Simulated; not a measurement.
# C3H3NS: reading failed and doubtful runs

3 inputs were typed for C3H3NS. Each is run as it stands; the log then has to tell whether the result can be used.

Program: an electronic-structure code, Gaussian basis. Level of theory: the settings change from run to run. These are calculated values, not measurements.

**1. The geometry**

The structure was relaxed beforehand with PBE0-D4/def2-TZVP.

8 atoms, charge 0, spin multiplicity 1.

Atoms are counted from 1 here; the program's logs count them from 0.

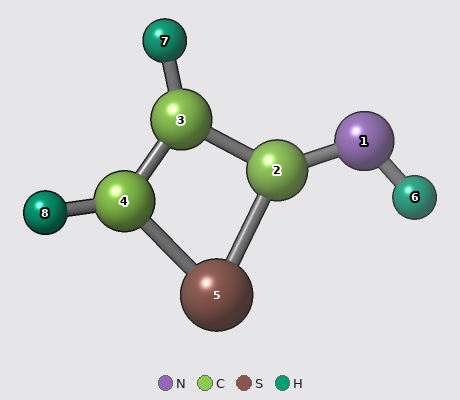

The geometry (nitrogen purple, carbon green, sulfur brown, hydrogen teal); atoms are numbered from 1 in the order of the file.

**2. Input 1**

Contents of in.yaml:

```yaml
crystal:
  periodic: [false, false, false]
  atoms:
    - {symbol: N, position_ang: [-0.111575, 1.884863, 0.460851]}
    - {symbol: C, position_ang: [-0.146831, 0.693800, 0.099052]}
    - {symbol: C, position_ang: [0.739930, -0.456415, 0.299615]}
    - {symbol: C, position_ang: [0.020156, -1.353571, -0.387045]}
    - {symbol: S, position_ang: [-1.333077, -0.331265, -0.902833]}
    - {symbol: H, position_ang: [-0.908183, 2.430866, 0.141217]}
    - {symbol: H, position_ang: [1.674278, -0.522381, 0.838822]}
    - {symbol: H, position_ang: [0.157302, -2.403095, -0.605477]}
basis:
  gaussian: {orbitals: def2-SVPD}
magnetization: {spin_polarized: true, initial_magnetization: 6}
hamiltonian: {xc: {name: LC-wPBE}}
output: {forces: true}
```

The run is started by

```
$ dft run in.yaml --threads 2 --pin off --events-out ev --progress --plain --max-ram 4352MiB
```

The log of the run, shortened:

```text
Functional definition: LC-wPBE
  name "LC-wPBE"
  cite "Vydrov & Scuseria, J. Chem. Phys. 125, 234109 (2006) doi:10.1063/1.2409292"
  cite "Heyd & Scuseria, J. Chem. Phys. 120, 7274 (2004) doi:10.1063/1.1668634"
  cite "Ernzerhof & Perdew, J. Chem. Phys. 109, 3313 (1998) doi:10.1063/1.476928"
  cite "Perdew, Burke & Ernzerhof, Phys. Rev. Lett. 77, 3865 (1996) doi:10.1103/PhysRevLett.77.3865"
  parent pbe
[...]
1144 factors; their error is unknown
509 factors; integrals over basis functions are off by at most 2.8e-5 eV
[...]
mean field -15456.00676862 eV, -567.9977722890 hartree, gradient 1.4e-5 eV, S^2 12.022365; 4 other end points of the search recorded, 0 dependent functions left out
[...]
reference -15456.00676863 eV, -567.9977722894 hartree; 25, 19 occupied and 106, 112 virtual orbitals, 1144 factors
Total energy: -15456.00676863 eV, -567.9977722894 hartree
Atom 0 at    -0.111575     1.884863     0.460851 Å, force    -1.534718     5.063005     0.531461 eV/Å
Atom 1 at    -0.146831     0.693800     0.099052 Å, force     2.004044    -4.669075    -0.138074 eV/Å
Atom 2 at     0.739930    -0.456415     0.299615 Å, force     5.989336     4.599363     4.893635 eV/Å
Atom 3 at     0.020156    -1.353571    -0.387045 Å, force    -2.179373    -7.546732    -3.461187 eV/Å
Atom 4 at    -1.333077    -0.331265    -0.902833 Å, force    -4.401921     1.260623    -2.268826 eV/Å
Atom 5 at    -0.908183     2.430866     0.141217 Å, force     0.075594     1.505744     0.475928 eV/Å
Atom 6 at     1.674278    -0.522381     0.838822 Å, force     0.096905     0.088925     0.083274 eV/Å
Atom 7 at     0.157302    -2.403095    -0.605477 Å, force    -0.049865    -0.301854    -0.116210 eV/Å
Dipole moment:     0.076994     0.098890     0.074261 e Å
```

Run time: 14 s. Hardware: 2 threads of Arm Neoverse V1, shared host.

What is wrong: It ended without an error, which proves nothing about the input. The spin is set far too high for this molecule. It asks for 6 unpaired electrons; the ground state has 0. Its energy belongs to an excited spin state, not the ground state. Fix: set initial_magnetization back to that of the ground state.

**3. Input 2**

Contents of in.yaml:

```yaml
crystal:
  periodic: [false, false, false]
  atoms:
    - {symbol: N, position_ang: [-0.111575, 1.884863, 0.460851]}
    - {symbol: Xx, position_ang: [-0.146831, 0.693800, 0.099052]}
    - {symbol: C, position_ang: [0.739930, -0.456415, 0.299615]}
    - {symbol: C, position_ang: [0.020156, -1.353571, -0.387045]}
    - {symbol: S, position_ang: [-1.333077, -0.331265, -0.902833]}
    - {symbol: H, position_ang: [-0.908183, 2.430866, 0.141217]}
    - {symbol: H, position_ang: [1.674278, -0.522381, 0.838822]}
    - {symbol: H, position_ang: [0.157302, -2.403095, -0.605477]}
basis:
  gaussian: {orbitals: x2c-TZVPPall}
total_charge: 1
magnetization: {spin_polarized: true, initial_magnetization: 1}
hamiltonian: {xc: {name: B3LYP}, pseudopotentials: {relativity: scalar}}
output: {forces: true}
```

Same command.

The log of the run:

```text
Error: YAML parse error: error: line 5 column 16: `Xx` is not an element symbol (H … Og, case-exact)
 --> <input>:5:16
  |
3 |   atoms:
4 |     - {symbol: N, position_ang: [-0.111575, 1.884863, 0.460851]}
5 |     - {symbol: Xx, position_ang: [-0.146831, 0.693800, 0.099052]}
  |                ^ `Xx` is not an element symbol (H … Og, case-exact)
6 |     - {symbol: C, position_ang: [0.739930, -0.456415, 0.299615]}
7 |     - {symbol: C, position_ang: [0.020156, -1.353571, -0.387045]}
  |
```

Run time: 0.05 s. Hardware: 2 threads of Arm Neoverse V1, shared host.

Diagnosis: The program refused the input. An element symbol is wrong. It also asks for charge 1 and multiplicity 2, another species or state than the molecule above. To mend it, correct the symbol.

**4. Input 3**

Contents of in.yaml:

```yaml
crystal:
  periodic: [false, false, false]
  atoms:
    - {symbol: N, position_ang: [-0.111575, 1.884863, 0.460851]}
    - {symbol: C, position_ang: [-0.146831, 0.693800, 0.099052]}
    - {symbol: C, position_ang: [0.739930, -0.456415, 0.299615]}
    - {symbol: C, position_ang: [0.020156, -1.353571, -0.387045]}
    - {symbol: S, position_ang: [-1.333077, -0.331265, -0.902833]}
    - {symbol: H, position_ang: [-0.908183, 2.430866, 0.141217]}
    - {symbol: H, position_ang: [1.674278, -0.522381, 0.838822]}
    - {symbol: H, position_ang: [0.157302, -2.403095, -0.605477]}
basis:
  gaussian: {orbitals: def2-TZVPPP}
hamiltonian: {xc: {name: PBE}}
accuracy: high
output: {forces: true}
```

Same command.

The log of the run:

```text
Error: <dir> can't be read: No such file or directory (os error 2)
```

It took 0.05 s on 2 threads of Arm Neoverse V1, shared host.

Diagnosis: The program refused the input before any cycle. Its message: «<dir> can't be read: No such file or directory (os error 2)» The basis set isn't in the library under that name. The cure: choose a basis that the program's library holds for every element.

**5. Summary**

| input | level | ended | cause | time |
| --- | --- | --- | --- | --- |
| 1 | LC-wPBE/def2-SVPD | converged | the spin is set far too high for this molecule | 14 s |
| 2 | B3LYP/x2c-TZVPPall | refused | an element symbol is wrong | 0.05 s |
| 3 | PBE/def2-TZVPPP | refused | the basis set isn't in the library under that name | 0.05 s |

1 converged, 2 refused. A refusal costs no computing time. The dangerous case is the input that converges on a wrong geometry, charge, spin, basis or grid: often only a look at the input shows it.
